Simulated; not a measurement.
# PbS: the dielectric function

Galena (PbS) in the cubic space group Fm3̄m, with a = 5.931 Å. The run used PBE, from independent transitions between the bands, on a mesh of 8 × 8 × 8 k-points, with Gaussian lines of 0.17 eV full width.

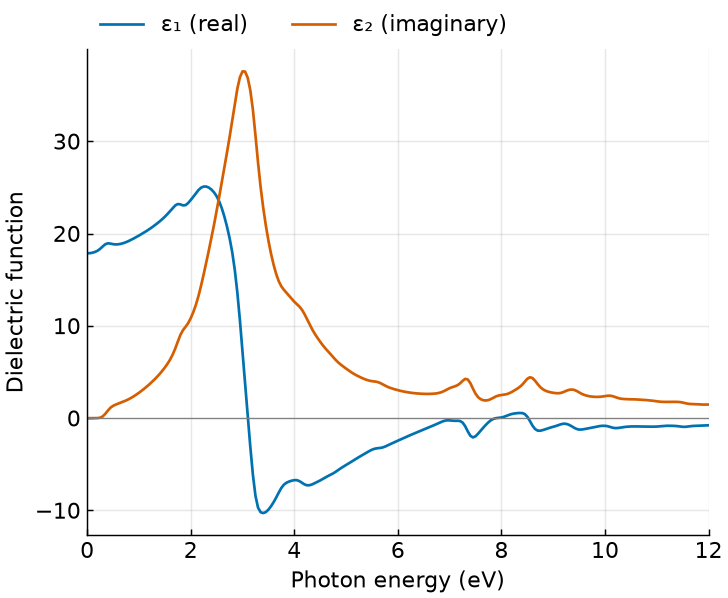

## Read from the plot

1. What refractive index does the plot give for light well below the gap?
2. At which photon energy is ε₂ largest?

## Answers

1. √17.87 = 4.23.
2. At 3.0 eV.

Small bumps, above all near the onset, can be left over from the k-mesh. Local fields are left out. Two errors of the gap work against each other: PBE as a rule makes it too small, and leaving out spin–orbit coupling, which is sizeable for Pb, as a rule makes it too large.

Values given without a source come from calculations.

The run (SCF and optical response, PBE, PbS, 2 atoms, k-mesh 7×7×7, cutoff 420 eV, dense mesh 8×8×8) took 3.6 s on 4 threads of AMD EPYC 9R14 (Zen 4), shared host.
